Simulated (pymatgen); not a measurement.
# Mn₂NiO₄ seen with X-rays and with neutrons

Mn₂NiO₄ (space group Cc, No. 9); a = 8.282 Å, b = 8.266 Å, c = 6.190 Å and β = 131.8° (computed by DFT). The two patterns below are simulations from the same structure, for Cu Kα radiation (1.5418 Å) and neutrons of 2.0775 Å (without magnetic scattering). The axis d doesn’t depend on the wavelength, so lines of the same planes stand at the same place.

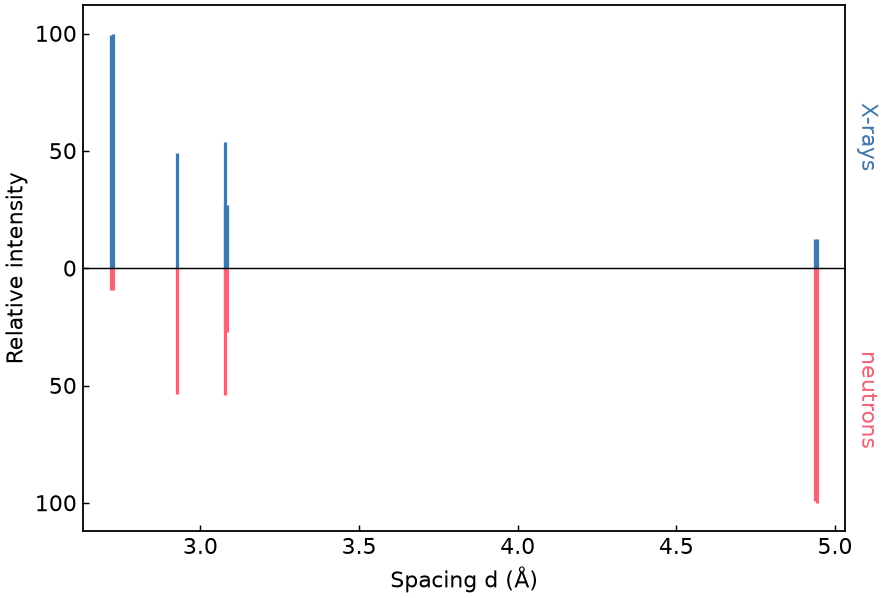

In the range that both cover, (111) (d = 2.723 Å) is the strongest line with X-rays and (110) (d = 4.944 Å) with neutrons. (110) goes from 12 % with X-rays to 100 % with neutrons. (111) goes from 100 % with X-rays to 9 % with neutrons. X-rays scatter from electrons, so Ni with 28 of them outweighs O with 8, and the atoms' scattering falls off towards small d. Neutrons scatter from nuclei, without such a fall-off, and with scattering lengths that have nothing to do with the number of electrons: 10.3 fm for Ni, −3.7 fm for Mn and 5.8 fm for O. The negative sign of Mn means a phase opposite to that of the other nuclei. The X-ray pattern was computed with B factors of 0.3 to 0.4 Å², the neutron pattern with the atoms at rest. Both patterns are scaled to their strongest line in the range shown; lines under about 1 % are missing. The run says nothing on whether this crystal structure is the stable one.

What the underlying runs cost (pymatgen, Mn2NiO4), all on 1 thread of Arm Neoverse V2, shared host:

| run | wall time |
| --- | --- |
| X-ray powder pattern | 1.4 s |
| neutron powder pattern | 1.2 s |
